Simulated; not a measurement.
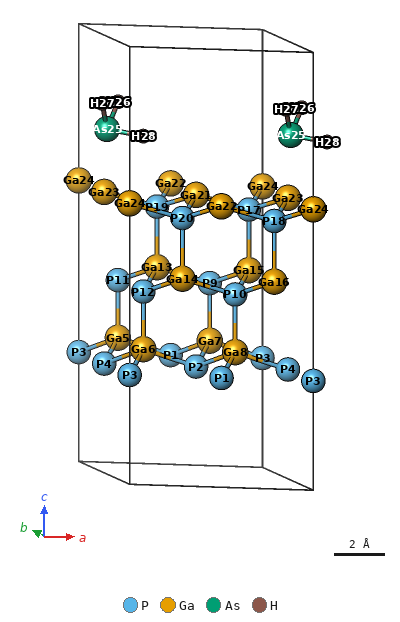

The input geometry (ball-and-stick view of the cell of the calculation, with the vacuum cut short, seen slightly off an axis; atoms are numbered from 1 in the order of the input). An atom can appear more than once, as a periodic image.

**Run report: Ga12AsP12H3, geometry relaxation (part 1 of 5)**

System: Ga12AsP12H3 (slab, 28 atoms in the cell).
Method: DFT PBE+D3(BJ), scalar-relativistic, plane waves, PAW, no spin polarisation.

The structure derives from an entry of the Crystallography Open Database. The input holds or restrains some coordinates. Forces given for the steps count only the free coordinates. It belongs to a series of runs on one base structure; here: 1 AsH3 a cell, tilted, over a hollow P-Ga site. Figures and captions count atoms from 1; the log counts them from 0 in places.

Input file:
```yaml
crystal:
  lattice:
    - [7.7015734665, 0.0, 0.0]
    - [-3.8507867332, 6.6697582711, 0.0]
    - [0.0, 0.0, 26.4835469535]
  atoms:
    - { symbol: P, position: [0.5, 0.0, 0.3020743413] }
    - { symbol: P, position: [0.5, 0.5, 0.3020743413] }
    - { symbol: P, position: [0.0, 0.0, 0.3020743413] }
    - { symbol: P, position: [0.0, 0.5, 0.3020743413] }
    - { symbol: Ga, position: [0.1666666667, 0.8333333333, 0.3317546009] }
    - { symbol: Ga, position: [0.1666666667, 0.3333333333, 0.3317546009] }
    - { symbol: Ga, position: [0.6666666667, 0.8333333333, 0.3317546009] }
    - { symbol: Ga, position: [0.6666666667, 0.3333333333, 0.3317546009] }
    - { symbol: P, position: [0.6666666667, 0.8333333333, 0.4207953799] }
    - { symbol: P, position: [0.6666666667, 0.3333333333, 0.4207953799] }
    - { symbol: P, position: [0.1666666667, 0.8333333333, 0.4207953799] }
    - { symbol: P, position: [0.1666666667, 0.3333333333, 0.4207953799] }
    - { symbol: Ga, position: [0.3333333333, 0.6666666667, 0.4481379032] }
    - { symbol: Ga, position: [0.3333333333, 0.1666666667, 0.4481379032] }
    - { symbol: Ga, position: [0.8333333333, 0.6666666667, 0.4481379032] }
    - { symbol: Ga, position: [0.8333333333, 0.1666666667, 0.4481379032] }
    - { symbol: P, position: [0.8333333333, 0.6666666667, 0.5418201185] }
    - { symbol: P, position: [0.8333333333, 0.1666666667, 0.5418201185] }
    - { symbol: P, position: [0.3333333333, 0.6666666667, 0.5418201185] }
    - { symbol: P, position: [0.3333333333, 0.1666666667, 0.5418201185] }
    - { symbol: Ga, position: [0.5, 0.5, 0.5673214442] }
    - { symbol: Ga, position: [0.5, 0.0, 0.5673214442] }
    - { symbol: Ga, position: [0.0, 0.5, 0.5673214442] }
    - { symbol: Ga, position: [0.0, 0.0, 0.5673214442] }
    - { symbol: As, position: [-0.0277501607, 0.3456451956, 0.6696151439] }
    - { symbol: H, position: [0.0829837531, 0.5279817147, 0.7062945208] }
    - { symbol: H, position: [-0.0964019577, 0.1921077948, 0.7141748852] }
    - { symbol: H, position: [0.1666666667, 0.3333333333, 0.66096449] }
basis:
  ecutwfc: 420
kpoints:
  mp_grid: { grid: [3, 3, 1] }
hamiltonian:
  xc: pbe
  dispersion: d3bj
scf:
  occupations: { method: gaussian, width: 0.05 }
output:
  forces: true
  eigenvalues: true
  write_density: true
  write_potential: true
  elf: true
  volumetric_format: npy
relax:
  adjacent_minimum: "off"
  f_tol: 0.04
  max_steps: 100
  constraints: [{ sites: [0, 1, 2, 3, 4, 5, 6, 7, 8, 9, 10, 11] }]
efield:
  axis: 3
  dipole_correction: true
  ramp_width: 0.04
```

Run on 4 threads of Intel Xeon (Sapphire Rapids), 16 GiB of memory available, shared host.

Run as:
```bash
dft run input.yaml --threads 4 --pin off --max-ram 12288MiB --backend cpu --events-out ev --progress --plain --runs-dir out
```

Output:
```
Engine: dft, x86_64-unknown-linux-gnu
Pseudopotentials: kind: paw
Pseudopotential: P, paw, valence charge 5, recommended cutoff 420 eV (normal), P.paw
Pseudopotential: Ga, paw, valence charge 13, recommended cutoff 420 eV (normal), Ga.paw
Pseudopotential: As, paw, valence charge 15, recommended cutoff 420 eV (normal), As.paw
Pseudopotential: H, paw, valence charge 1, recommended cutoff 420 eV (normal), H.paw
Functional definition: PBE
  parameter kappa = 0.804
  parameter beta = 0.06672455060314922
  exchange = pbe_x(kappa = kappa, mu = beta*pi^2/3)
  correlation = pbe_c(beta = beta)
Crystal: 28 atoms, lattice volume = 1360.397 Å³
Basis set: ecut = 420 eV, 26507 PW (Γ), exchange–correlation on 108×108×360 points (8 copies of the dense FFT grid, shifted against one another)
Bands: 145, of which v1, the nominal top of the filled ones, is band 117 counted from 1 (116 counted from 0)
Symmetry: 1 space group operations
Space group: P1 (ITA 1), of the structure as read, at distance tolerance 1.1e-4 Å
k-points: 5 of 9 (time reversal used)
Non-local potential: P, projectors of the file, l = 0: 2, l = 1: 2, l = 2: 2
Non-local potential: Ga, projectors of the file, l = 0: 2, l = 1: 2, l = 2: 3, l = 3: 1
Non-local potential: As, projectors of the file, l = 0: 2, l = 1: 2, l = 2: 3, l = 3: 1
Non-local potential: H, projectors of the file, l = 0: 2, l = 1: 1
PAW form: soft (Blöchl's): semilocal exchange-correlation on the pseudo side does not see the compensation charge
PAW one-centre angular grid: P, 110 points (default); XC on 64 Gauss nodes
PAW one-centre angular grid: Ga, 590 points (default); XC on 64 Gauss nodes
PAW one-centre angular grid: As, 590 points (default); XC on 64 Gauss nodes
PAW one-centre angular grid: H, 110 points (default); XC on 64 Gauss nodes
Initial density: superposition of atomic densities (neutral atoms: chi_scale 0, normalization atom), corrected by the library's trained network
Initial wavefunctions: pseudopotential atomic-orbital guess
Functional: x = pbe(κ = 0.804, μ = 0.2195149727645171), c = pbe(β = 0.06672455060314922)
SCF iter   1: F=—  HF=-59375.665426 eV  |F-HF|=—  |Δ(HF+E_count)|=         —  Δρ=1.95e-3  dr2=7.65e-1  ethr=1.77e-3  p=0.655 e·Å  D=8.71e-2 V/Å  ΔV_dip=-2.31 eV  dr2_dipole=4.19e-1  V_vac-E_F(+/−)=3.65/5.96 eV  ⟨swp⟩=8.8  Hψ=3676  notcnv=0  defer=45
efield: sawtooth ramp at fractional position 0.9881 (placed from the atoms, in the widest stretch of the axis that holds none; the zero of the levels goes with the place), width 0.0400; the density the first Hamiltonian is built on has a dipole p = 0.655 e·Å; the dipole correction subtracts the counter field D = 8.71e-2 V/Å, which shifts the + side's vacuum level by -2.31 eV against the − side's; the planar-averaged density in the ramp window peaks in size at 1.7e-5 e/Å³
preconditioner: auto → LDOS  [insulator: Δε(μ)=0.055 eV  Ē_g=13.328 eV  σ=0.050 eV  W_gap=0.56  n_scr=214 (ndim 8)  ℏωp=15.1 eV  f_vac=0.564  D(μ)=13.19/eV (n_scr^D=52)  ε∞_Penn≈2.3  β→1.0]
SCF iter   2: F=—  HF=-59375.610805 eV  |F-HF|=—  |Δ(HF+E_count)|=   5.46e-2  Δρ=1.79e-3  dr2=2.82e-1  ethr=3.27e-4  p=0.789 e·Å  D=1.05e-1 V/Å  ΔV_dip=-2.78 eV  dr2_dipole=1.01e-1  V_vac-E_F(+/−)=3.31/6.09 eV  ⟨swp⟩=3.2  Hψ=1345  notcnv=0  defer=108
SCF iter   3: F=—  HF=-59375.600786 eV  |F-HF|=—  |Δ(HF+E_count)|=   1.00e-2  Δρ=7.82e-4  dr2=2.06e-2  ethr=1.20e-4  p=0.776 e·Å  D=1.03e-1 V/Å  ΔV_dip=-2.74 eV  dr2_dipole=2.35e-5  V_vac-E_F(+/−)=3.32/6.06 eV  ⟨swp⟩=2.0  Hψ=1109  notcnv=0  defer=108
SCF iter   4: F=—  HF=-59375.597350 eV  |F-HF|=—  |Δ(HF+E_count)|=   3.44e-3  Δρ=5.89e-4  dr2=9.54e-3  ethr=8.81e-6  p=0.785 e·Å  D=1.04e-1 V/Å  ΔV_dip=-2.77 eV  dr2_dipole=6.36e-5  V_vac-E_F(+/−)=3.29/6.05 eV  ⟨swp⟩=2.0  Hψ=1188  notcnv=0  defer=108
SCF iter   5: F=—  HF=-59375.595545 eV  |F-HF|=—  |Δ(HF+E_count)|=   1.81e-3  Δρ=2.98e-4  dr2=5.80e-3  ethr=4.08e-6  p=0.796 e·Å  D=1.06e-1 V/Å  ΔV_dip=-2.80 eV  dr2_dipole=7.37e-4  V_vac-E_F(+/−)=3.26/6.06 eV  ⟨swp⟩=2.0  Hψ=1088  notcnv=0  defer=108
SCF iter   6: F=—  HF=-59375.595194 eV  |F-HF|=—  |Δ(HF+E_count)|=   3.51e-4  Δρ=1.28e-4  dr2=1.10e-3  ethr=2.48e-6  p=0.803 e·Å  D=1.07e-1 V/Å  ΔV_dip=-2.83 eV  dr2_dipole=1.51e-4  V_vac-E_F(+/−)=3.23/6.06 eV  ⟨swp⟩=1.2  Hψ=712  notcnv=0  defer=108
SCF iter   7: F=—  HF=-59375.595106 eV  |F-HF|=—  |Δ(HF+E_count)|=   8.85e-5  Δρ=7.11e-5  dr2=1.30e-4  ethr=4.70e-7  p=0.804 e·Å  D=1.07e-1 V/Å  ΔV_dip=-2.83 eV  dr2_dipole=6.91e-6  V_vac-E_F(+/−)=3.22/6.06 eV  ⟨swp⟩=2.0  Hψ=1178  notcnv=0  defer=108
SCF iter   8: F=—  HF=-59375.595105 eV  |F-HF|=—  |Δ(HF+E_count)|=   9.31e-7  Δρ=4.53e-5  dr2=7.29e-5  ethr=5.56e-8  p=0.805 e·Å  D=1.07e-1 V/Å  ΔV_dip=-2.83 eV  dr2_dipole=7.02e-8  V_vac-E_F(+/−)=3.22/6.06 eV  ⟨swp⟩=2.0  Hψ=1178  notcnv=0  defer=108
SCF iter   9: F=-59375.595074 eV  HF=-59375.595098 eV  |F-HF|=2.47e-5  |Δ(HF+E_count)|=   6.14e-6  Δρ=2.88e-5  dr2=3.29e-5  ethr=1.71e-8  p=0.805 e·Å  D=1.07e-1 V/Å  ΔV_dip=-2.84 eV  dr2_dipole=3.02e-6  V_vac-E_F(+/−)=3.22/6.06 eV  ⟨swp⟩=21.6  Hψ=8509  notcnv=0
SCF 1 converged in 9 iterations: F = -59375.595074 eV  dr2 = 3.29e-5
  greatest PAW one-centre occupation: 0.999 electrons in one spin orbital (limit 2), on the As atom at site 24 (counted from 0), in its partial waves of l = 2
relax step   1: F+E_penalty+E_count = -59375.59507376 eV  Δ(F+E_penalty+E_count) = +0.000e0 eV  max|allowed force component| = 5.465e-1 eV/Å  Δτ_max = 0.0000 Å  (9 SCF iters, dr2 threshold 4.00e-5 eV, accepted)
Initial density: handed on by an earlier stage of this run
Initial wavefunctions: those handed on with the density
iter 1 solved again at ethr=9.18e-5 eV; its pass at ethr=3.10e-3 eV (dr2=2.15e-1 eV) is discarded
SCF iter   1: F=—  HF=-59375.689406 eV  |F-HF|=—  |Δ(HF+E_count)|=         —  Δρ=4.80e-3  dr2=2.19e-1  ethr=9.18e-5  p=0.805 e·Å  D=1.07e-1 V/Å  ΔV_dip=-2.84 eV  dr2_dipole=7.01e-3  V_vac-E_F(+/−)=3.21/6.05 eV  ⟨swp⟩=1.8  Hψ=2423  notcnv=0  defer=107
efield: sawtooth ramp at fractional position 0.9881 (handed on by an earlier solve), width 0.0400; the density the first Hamiltonian is built on has a dipole p = 0.805 e·Å; the dipole correction subtracts the counter field D = 1.07e-1 V/Å, which shifts the + side's vacuum level by -2.84 eV against the − side's; the planar-averaged density in the ramp window peaks in size at 4.4e-6 e/Å³
preconditioner: auto → LDOS  [metal: Δε(μ)=0.046 eV  Ē_g=13.263 eV  σ=0.050 eV  W_gap=0.48  n_scr=214 (ndim 8)  ℏωp=15.1 eV  f_vac=0.562  D(μ)=13.17/eV (n_scr^D=52)  β→1.0]
SCF iter   2: F=—  HF=-59375.661049 eV  |F-HF|=—  |Δ(HF+E_count)|=   2.84e-2  Δρ=1.10e-3  dr2=4.68e-2  ethr=9.18e-5  p=0.829 e·Å  D=1.10e-1 V/Å  ΔV_dip=-2.92 eV  dr2_dipole=6.43e-3  V_vac-E_F(+/−)=3.14/6.06 eV  ⟨swp⟩=3.0  Hψ=1278  notcnv=0  defer=107
SCF iter   3: F=—  HF=-59375.655802 eV  |F-HF|=—  |Δ(HF+E_count)|=   5.25e-3  Δρ=4.08e-4  dr2=7.46e-3  ethr=2.00e-5  p=0.846 e·Å  D=1.12e-1 V/Å  ΔV_dip=-2.98 eV  dr2_dipole=3.19e-4  V_vac-E_F(+/−)=3.07/6.05 eV  ⟨swp⟩=2.8  Hψ=904  notcnv=0  defer=107
SCF iter   4: F=—  HF=-59375.655047 eV  |F-HF|=—  |Δ(HF+E_count)|=   7.55e-4  Δρ=2.15e-4  dr2=1.97e-3  ethr=3.19e-6  p=0.846 e·Å  D=1.13e-1 V/Å  ΔV_dip=-2.98 eV  dr2_dipole=7.59e-5  V_vac-E_F(+/−)=3.06/6.05 eV  ⟨swp⟩=2.0  Hψ=1283  notcnv=0  defer=108
SCF iter   5: F=—  HF=-59375.654935 eV  |F-HF|=—  |Δ(HF+E_count)|=   1.12e-4  Δρ=1.40e-4  dr2=1.17e-3  ethr=8.41e-7  p=0.849 e·Å  D=1.13e-1 V/Å  ΔV_dip=-2.99 eV  dr2_dipole=1.15e-4  V_vac-E_F(+/−)=3.06/6.05 eV  ⟨swp⟩=2.0  Hψ=1174  notcnv=0  defer=108
SCF iter   6: F=—  HF=-59375.654793 eV  |F-HF|=—  |Δ(HF+E_count)|=   1.42e-4  Δρ=6.01e-5  dr2=1.32e-4  ethr=4.98e-7  p=0.852 e·Å  D=1.13e-1 V/Å  ΔV_dip=-3.00 eV  dr2_dipole=2.56e-6  V_vac-E_F(+/−)=3.04/6.05 eV  ⟨swp⟩=2.0  Hψ=1158  notcnv=0  defer=108
SCF iter   7: F=—  HF=-59375.654785 eV  |F-HF|=—  |Δ(HF+E_count)|=   8.24e-6  Δρ=2.72e-5  dr2=3.52e-5  ethr=5.64e-8  p=0.853 e·Å  D=1.13e-1 V/Å  ΔV_dip=-3.00 eV  dr2_dipole=2.91e-6  V_vac-E_F(+/−)=3.04/6.05 eV  ⟨swp⟩=2.0  Hψ=1154  notcnv=0  defer=108
SCF iter   8: F=-59375.654780 eV  HF=-59375.654786 eV  |F-HF|=6.15e-6  |Δ(HF+E_count)|=   1.52e-6  Δρ=1.35e-5  dr2=9.10e-6  ethr=7.98e-9  p=0.853 e·Å  D=1.13e-1 V/Å  ΔV_dip=-3.00 eV  dr2_dipole=4.18e-7  V_vac-E_F(+/−)=3.04/6.05 eV  ⟨swp⟩=22.6  Hψ=8528  notcnv=0
SCF 2 converged in 8 iterations: F = -59375.654780 eV  dr2 = 9.10e-6
relax step   2: F+E_penalty+E_count = -59375.65477995 eV  Δ(F+E_penalty+E_count) = -5.971e-2 eV  max|allowed force component| = 1.473e-1 eV/Å  Δτ_max = 0.1935 Å  (8 SCF iters, dr2 threshold 1.87e-5 eV, accepted)
[... from here on the SCF iterations and repeated set-up lines of each step are left out, up to the last step ...]
SCF 3 converged in 13 iterations: F = -59375.713607 eV  dr2 = 9.03e-8
relax step   3: F+E_penalty+E_count = -59375.71360719 eV  Δ(F+E_penalty+E_count) = -5.883e-2 eV  max|allowed force component| = 1.889e-1 eV/Å  Δτ_max = 0.1941 Å  (13 SCF iters, accepted)
SCF 4 converged in 11 iterations: F = -59375.781892 eV  dr2 = 1.37e-6
relax step   4: F+E_penalty+E_count = -59375.78189233 eV  Δ(F+E_penalty+E_count) = -6.829e-2 eV  max|allowed force component| = 2.886e-1 eV/Å  Δτ_max = 0.1960 Å  (11 SCF iters, dr2 threshold 2.59e-6 eV, accepted)
SCF 5 converged in 8 iterations: F = -59375.861884 eV  dr2 = 3.34e-5
relax step   5: F+E_penalty+E_count = -59375.86188445 eV  Δ(F+E_penalty+E_count) = -7.999e-2 eV  max|allowed force component| = 3.461e-1 eV/Å  Δτ_max = 0.1916 Å  (8 SCF iters, dr2 threshold 8.33e-5 eV, accepted)
SCF 6 converged in 8 iterations: F = -59375.947724 eV  dr2 = 1.86e-5
relax step   6: F+E_penalty+E_count = -59375.94772390 eV  Δ(F+E_penalty+E_count) = -8.584e-2 eV  max|allowed force component| = 4.157e-1 eV/Å  Δτ_max = 0.1947 Å  (8 SCF iters, dr2 threshold 1.00e-4 eV, accepted)
SCF 7 converged in 8 iterations: F = -59376.049107 eV  dr2 = 7.24e-5
relax step   7: F+E_penalty+E_count = -59376.04910704 eV  Δ(F+E_penalty+E_count) = -1.014e-1 eV  max|allowed force component| = 3.292e-1 eV/Å  Δτ_max = 0.2000 Å  (8 SCF iters, dr2 threshold 1.00e-4 eV, accepted)
SCF 8 converged in 9 iterations: F = -59376.152399 eV  dr2 = 5.50e-5
relax step   8: F+E_penalty+E_count = -59376.15239892 eV  Δ(F+E_penalty+E_count) = -1.033e-1 eV  max|allowed force component| = 4.904e-1 eV/Å  Δτ_max = 0.1949 Å  (9 SCF iters, dr2 threshold 6.79e-5 eV, accepted)
SCF 9 converged in 8 iterations: F = -59376.253280 eV  dr2 = 7.57e-5
relax step   9: F+E_penalty+E_count = -59376.25327988 eV  Δ(F+E_penalty+E_count) = -1.009e-1 eV  max|allowed force component| = 2.734e-1 eV/Å  Δτ_max = 0.1991 Å  (8 SCF iters, dr2 threshold 1.00e-4 eV, accepted)
SCF 10 converged in 8 iterations: F = -59376.306211 eV  dr2 = 1.48e-5
relax step  10: F+E_penalty+E_count = -59376.30621137 eV  Δ(F+E_penalty+E_count) = -5.293e-2 eV  max|allowed force component| = 1.117e-1 eV/Å  Δτ_max = 0.2000 Å  (8 SCF iters, dr2 threshold 2.32e-5 eV, accepted)
SCF 11 converged in 11 iterations: F = -59376.316523 eV  dr2 = 5.51e-7
relax step  11: F+E_penalty+E_count = -59376.31652314 eV  Δ(F+E_penalty+E_count) = -1.031e-2 eV  max|allowed force component| = 1.578e-1 eV/Å  Δτ_max = 0.2000 Å  (11 SCF iters, dr2 threshold 2.08e-6 eV, accepted)
SCF 12 converged in 10 iterations: F = -59376.329803 eV  dr2 = 1.52e-6
relax step  12: F+E_penalty+E_count = -59376.32980330 eV  Δ(F+E_penalty+E_count) = -1.328e-2 eV  max|allowed force component| = 2.061e-1 eV/Å  Δτ_max = 0.1472 Å  (10 SCF iters, dr2 threshold 4.16e-6 eV, accepted)
SCF 13 converged in 7 iterations: F = -59376.328687 eV  dr2 = 1.64e-5
relax step  13: F+E_penalty+E_count = -59376.32868681 eV  Δ(F+E_penalty+E_count) = +1.116e-3 eV  max|allowed force component| = 2.059e-1 eV/Å  Δτ_max = 0.1941 Å  (7 SCF iters, dr2 threshold 4.25e-5 eV, rejected (line search))
SCF 14 converged in 13 iterations: F = -59376.340198 eV  dr2 = 7.58e-8
relax step  14: F+E_penalty+E_count = -59376.34019825 eV  Δ(F+E_penalty+E_count) = -1.039e-2 eV  max|allowed force component| = 7.437e-2 eV/Å  Δτ_max = 0.0938 Å  (13 SCF iters, accepted)
SCF 15 converged in 9 iterations: F = -59376.343678 eV  dr2 = 5.70e-8
relax step  15: F+E_penalty+E_count = -59376.34367825 eV  Δ(F+E_penalty+E_count) = -3.480e-3 eV  max|allowed force component| = 4.051e-2 eV/Å  Δτ_max = 0.0973 Å  (9 SCF iters, accepted)
SCF 16 converged in 9 iterations: F = -59376.347028 eV  dr2 = 3.94e-8
relax step  16: F+E_penalty+E_count = -59376.34702828 eV  Δ(F+E_penalty+E_count) = -3.350e-3 eV  max|allowed force component| = 3.933e-2 eV/Å  Δτ_max = 0.1463 Å  (9 SCF iters, accepted)
SCF 17 converged in 11 iterations: F = -59376.349557 eV  dr2 = 6.95e-8
relax step  17: F+E_penalty+E_count = -59376.34955709 eV  Δ(F+E_penalty+E_count) = -2.529e-3 eV  max|allowed force component| = 1.238e-1 eV/Å  Δτ_max = 0.1948 Å  (11 SCF iters, accepted)
SCF 18 converged in 4 iterations: F = -59376.350658 eV  dr2 = 5.52e-6
relax step  18: F+E_penalty+E_count = -59376.35065822 eV  Δ(F+E_penalty+E_count) = -1.101e-3 eV  max|allowed force component| = 8.583e-2 eV/Å  Δτ_max = 0.0352 Å  (4 SCF iters, dr2 threshold 1.44e-5 eV, accepted)
SCF 19 converged in 7 iterations: F = -59376.351975 eV  dr2 = 2.57e-6
relax step  19: F+E_penalty+E_count = -59376.35197510 eV  Δ(F+E_penalty+E_count) = -1.317e-3 eV  max|allowed force component| = 4.035e-2 eV/Å  Δτ_max = 0.0891 Å  (7 SCF iters, dr2 threshold 3.54e-6 eV, accepted)
SCF 20 converged in 11 iterations: F = -59376.352538 eV  dr2 = 4.65e-8
relax step  20: F+E_penalty+E_count = -59376.35253826 eV  Δ(F+E_penalty+E_count) = -5.632e-4 eV  max|allowed force component| = 4.438e-2 eV/Å  Δτ_max = 0.1247 Å  (11 SCF iters, accepted)
SCF 21 converged in 7 iterations: F = -59376.352849 eV  dr2 = 8.55e-8
relax step  21: F+E_penalty+E_count = -59376.35284867 eV  Δ(F+E_penalty+E_count) = -3.104e-4 eV  max|allowed force component| = 3.273e-2 eV/Å  Δτ_max = 0.0428 Å  (7 SCF iters, accepted)
SCF 22 converged in 8 iterations: F = -59376.353187 eV  dr2 = 7.05e-8
relax step  22: F+E_penalty+E_count = -59376.35318692 eV  Δ(F+E_penalty+E_count) = -3.382e-4 eV  max|allowed force component| = 7.711e-3 eV/Å  Δτ_max = 0.0620 Å  (8 SCF iters, accepted)
SCF 23 converged in 10 iterations: F = -59376.353395 eV  dr2 = 4.80e-8
relax step  23: F+E_penalty+E_count = -59376.35339474 eV  Δ(F+E_penalty+E_count) = -2.078e-4 eV  max|allowed force component| = 7.504e-2 eV/Å  Δτ_max = 0.1939 Å  (10 SCF iters, accepted)
SCF 24 converged in 7 iterations: F = -59376.353839 eV  dr2 = 8.88e-8
relax step  24: F+E_penalty+E_count = -59376.35383865 eV  Δ(F+E_penalty+E_count) = -4.439e-4 eV  max|allowed force component| = 4.085e-2 eV/Å  Δτ_max = 0.0596 Å  (7 SCF iters, accepted)
```

Run time: the PBE+D3(BJ) relaxation behind this (28 atoms in its input) needed 12 min of wall time on 4 threads of Intel Xeon Platinum 8488C (Sapphire Rapids). The machine was shared, so the time is rough. The program was a development build.
